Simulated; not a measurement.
# OH (SMILES [OH]) at 6 levels

Aim: a comparison of 6 runs (UBHLYP/3-21G, UBLYP/3-21G, U-wB97X/cc-pVDZ, UCCSDTQ/3-21G, UCCSDTQ/cc-pVDZ, UCCSD/cc-pVDZ) of OH. 

The results are computed with an electronic-structure code.

62 further runs of the same task are left out: 62 set aside as unsound or not needed.

**What is known from experiment.**

The best established values for the free radical concern the A ²Σ⁺–X ²Π transition. Comb-referenced laser-induced fluorescence on a cold molecular beam puts the v = 0 origin of A at 971954529.2 MHz for ¹⁶OH and at 973940524.8 MHz for ¹⁶OD, the latter with errors of 0.021 and 0.062 MHz [1]. These are origins of an effective Hamiltonian written in N². The stretch is softer in A than in X, so zero-point energy lowers the origin by roughly 280 cm⁻¹ in OH and 200 cm⁻¹ in OD relative to the difference between the potential minima.

For OD, a fit to earlier term values gives 32528.873 cm⁻¹, counted from the lowest X level [2]. This is about 42 cm⁻¹ above the beam value because the zero of energy differs.

The rotational constants of A (v = 0) are 508601.5809 ± 0.0053 MHz for OH and 271124.841 ± 0.013 MHz for OD [1]. For X (v = 0), a global fit from earlier work gives 555661.4693 and 296158.6891 MHz [1], while another set based on earlier data has 18.5504 and 9.8831 cm⁻¹ [2]. The two OH values differ by about 0.016 cm⁻¹, probably through the form of the Hamiltonian. The spin-orbit constant of X in OH, also from earlier data, is −139.0746 cm⁻¹ [2].

Hyperfine constants of A (v = 0) come from fits that join the beam lines to earlier splittings. For the proton, b_F is 772.077 ± 0.026 MHz and c is 161.732 ± 0.068 MHz; for the deuteron they are 118.468 ± 0.020 and 24.863 ± 0.056 MHz, with eQq₀ = 0.277 ± 0.026 MHz [1]. The ratios of H to D, near 6.5, are those expected from the nuclear moments.

The D ²Σ⁻ state was measured by vacuum-ultraviolet Fourier-transform absorption in discharges through water vapour and helium. Counted from the lowest X level, its v = 0 and v = 1 origins are 81798.3457 ± 0.0084 and 84361.745 ± 0.033 cm⁻¹ in OH, and 81904.8700 ± 0.0092 and 83813.5024 ± 0.0059 cm⁻¹ in OD [2]. The vibrational intervals are thus 2563.40 and 1908.63 cm⁻¹. In OD, B is 8.22893 ± 0.00045 cm⁻¹ for v = 0 and 8.0568 ± 0.0059 cm⁻¹ for v = 1 [2].

Matrix values are less direct. The OH stretch lies at 3548.5 cm⁻¹ in irradiated, carbon-doped solid argon at 10 K [4]. A harmonic frequency for the free radical should be roughly 190 cm⁻¹ higher, mostly through anharmonicity, with some 20 cm⁻¹ due to the matrix. In solid neon at 7 K, OH from photolysed trace water shows sharp lines at 308 and 283 nm [3], which match the 0–0 and 1–0 bands of A–X.

The most doubtful value for structural comparison is B = 15.201 ± 0.014 cm⁻¹ for D (v = 0) in OH, a locally perturbed level fitted with higher-order terms [2]. It is about two per cent below what mass scaling from OD gives.

Sources

[1] "Precision spectra of $A\, ^2\Sigma^+,v'=0 \leftarrow X\, ^2\Pi_{3/2},v''=0,J''=3/2$ transitions in $^{16}$OH and $^{16}$OD" (2018, arXiv:1805.10194)
[2] "High-resolution one-photon absorption spectroscopy of the $D\,{}^2\Sigma^- \leftarrow X\,{}^2\Pi$ system of radical OH and OD" (2017, arXiv:1709.02509)
[3] "Can neutral and ionized PAHs be carriers of the UV extinction bump and the diffuse interstellar bands?" (2011, arXiv:1108.2972)
[4] "Laboratory experiments on the low temperature formation of carbonaceous grains in the ISM" (2017, arXiv:1710.08445)

This is context; the session makes no direct comparison.

## (1) The molecule

OH: 2 atoms, total charge 0, spin state doublet. As SMILES, `[OH]`. The H2–O1 distance was set to 1.445 Å, away from the relaxed value.

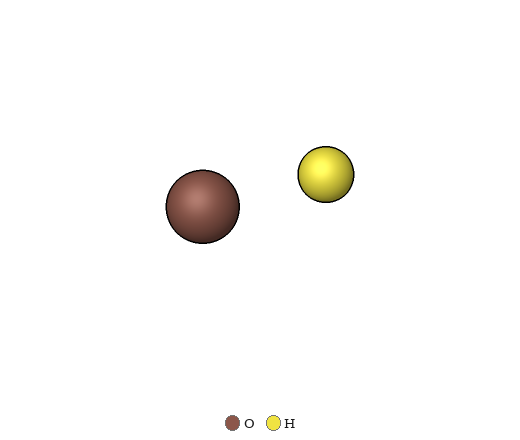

The structure, seen from a chosen angle (oxygen brown, hydrogen yellow).

## (2) The energy at UBHLYP/3-21G (run 1)

File run.yaml:

```yaml
crystal:
  periodic: [false, false, false]
  atoms:
    - {symbol: O, position_ang: [0.823558, -0.263666, 0.424869]}
    - {symbol: H, position_ang: [-0.411770, 0.131830, -0.212430]}
basis:
  gaussian:
    orbitals: 3-21G.json
magnetization:
  spin_polarized: true
  initial_magnetization: 1
hamiltonian:
  xc: {name: BHLYP}
accuracy: high
```

The basis set 3-21G is read from a file made from the Basis Set Exchange's data (not shown).

Launch:

```sh
$ dft run run.yaml --threads 1 --pin off --max-ram 2610MiB --events-out events.jsonl --progress --plain --runs-dir runs
```

Log:

```text
Warning: RAYON_NUM_THREADS=1 ignored (pool sized by the plan → 1); use --threads N
Functional definition: BHLYP
  name "BHLYP"
  parameter a = 0.5
  exchange = (1 - a)*b88_x + a*exact_x
  correlation = lyp_c
149 factors; integrals over basis functions are off by at most 4.5e-9 eV
mean field evaluation 1: about -2045.3045 eV, gradient 1.4e1 eV
mean field evaluation 2: about -2045.3536 eV, gradient 1.7e1 eV
mean field evaluation 4: about -2046.5185 eV, gradient 4.5e-1 eV
mean field evaluation 8: about -2046.5458 eV, gradient 2.6e-1 eV
mean field evaluation 16: about -2046.5531 eV, gradient 4.5e-4 eV
mean field -2046.55314121 eV, -75.2094407360 hartree, gradient 1.9e-8 eV, S^2 0.863625; 0 other end points of the search recorded, 0 dependent functions left out
reference -2046.55315113 eV, -75.2094411005 hartree; 5, 4 occupied and 6, 7 virtual orbitals, 149 factors
Total energy: -2046.55315113 eV, -75.2094411005 hartree
```

It took 0.42 s on 1 thread of Arm Neoverse V2, shared host.

## (3) The energy at UBLYP/3-21G (run 2)

File run.yaml:

```yaml
crystal:
  periodic: [false, false, false]
  atoms:
    - symbol: O
      position_ang: [0.823558, -0.263666, 0.424869]
    - symbol: H
      position_ang: [-0.411770, 0.131830, -0.212430]
basis:
  gaussian:
    orbitals: 3-21G.json
magnetization:
  spin_polarized: true
  initial_magnetization: 1
hamiltonian:
  xc: {name: BLYP}
accuracy: high
```

The basis set 3-21G is read from a file made from the Basis Set Exchange's data (not shown).

Launch:

```sh
$ dft run run.yaml --threads 1 --pin off --max-ram 2610MiB --events-out events.jsonl --progress --plain --runs-dir runs
```

Log:

```text
Warning: RAYON_NUM_THREADS=1 ignored (pool sized by the plan → 1); use --threads N
Functional definition: BLYP
  name "BLYP"
  parameter beta = 0.0042
  parameter a = 0.04918
  parameter b = 0.132
  parameter c = 0.2533
  parameter d = 0.349
  exchange = b88_x(beta = beta)
  correlation = lyp_c(a = a, b = b, c = c, d = d)
149 factors; integrals over basis functions are off by at most 4.5e-9 eV
mean field evaluation 1: about -2045.6769 eV, gradient 1.8e1 eV
mean field evaluation 2: about -2038.6608 eV, gradient 3.9e1 eV
mean field evaluation 4: about -2047.2247 eV, gradient 1.1e0 eV
mean field evaluation 8: about -2047.2330 eV, gradient 4.5e-3 eV
mean field evaluation 16: about -2047.2330 eV, gradient 1.3e-7 eV
mean field -2047.23304886 eV, -75.2344268810 hartree, gradient 3.3e-9 eV, S^2 0.765741; 1 other end points of the search recorded, 0 dependent functions left out
reference -2047.23306871 eV, -75.2344276105 hartree; 5, 4 occupied and 6, 7 virtual orbitals, 149 factors
Total energy: -2047.23306871 eV, -75.2344276105 hartree
```

Run time: 0.44 s. Hardware: 1 thread of Arm Neoverse V2, shared host.

Runs 3 to 5 aren't shown in full; the table further down has their settings and results.

## (4) A single-point energy at UCCSD/cc-pVDZ (run 6)

File input.yaml:

```yaml
crystal:
  periodic: [false, false, false]
  atoms:
    - symbol: O
      position_ang: [0.823558, -0.263666, 0.424869]
    - symbol: H
      position_ang: [-0.411770, 0.131830, -0.212430]
basis:
  gaussian: {orbitals: cc-pVDZ}
magnetization: {spin_polarized: true, initial_magnetization: 1}
correlation: {method: ccsd, frozen_orbitals: {H: 0, O: 1}}
accuracy: high
scf: {omitted_lower_state_checks: [cluster_reference, increment]}
```

Launch:

```sh
$ dft run input.yaml --threads 1 --pin off --max-ram 2610MiB --events-out events.jsonl --progress --plain --runs-dir runs
```

Log:

```text
Warning: RAYON_NUM_THREADS=1 ignored (pool sized by the plan → 1); use --threads N
[... 15 lines left out ...]
1 core orbitals not correlated: weight in the atoms' cores, before any rotation towards them, 1.000 or more for the frozen orbitals, at most 0.000 for the correlated occupied ones
[... 26 lines left out ...]
Total energy: -2053.97116975 eV, -75.4820482565 hartree
Checks for a lower state left out: cluster_reference, increment
```

It took 0.3 s on 1 thread of Arm Neoverse V2, shared host.

## (5) The series

```tsv
run	level	frozen core orbitals	energy (Eh)	⟨S²⟩	wall time
1	UBHLYP/3-21G	–	-75.209441	0.864	0.42 s
2	UBLYP/3-21G	–	-75.234428	0.766	0.44 s
3	U-wB97X/cc-pVDZ	–	-75.631698	0.776	2.5 s
4	UCCSDTQ/3-21G	1	-75.014832	1.209	10 s
5	UCCSDTQ/cc-pVDZ	1	-75.487122	1.186	21 s
6	UCCSD/cc-pVDZ	1	-75.482048	1.186	0.3 s
```

## (6) What came out

```
                                         quantity         value
                              run 6: total energy  -75.48205 Eh
run 6: correlation energy (1 core orbital frozen)    -170.4 mEh
         run 6: ⟨S²⟩ of the reference determinant         1.186
                             run 6: T1 diagnostic         0.082
```

What this shows: Totals of different functionals can't be ranked against each other. Spin contamination of the reference: run 4 ⟨S²⟩ = 1.21, run 5 ⟨S²⟩ = 1.19, run 6 ⟨S²⟩ = 1.19, run 1 ⟨S²⟩ = 0.86. All runs together took 35 s, the longest 21 s.
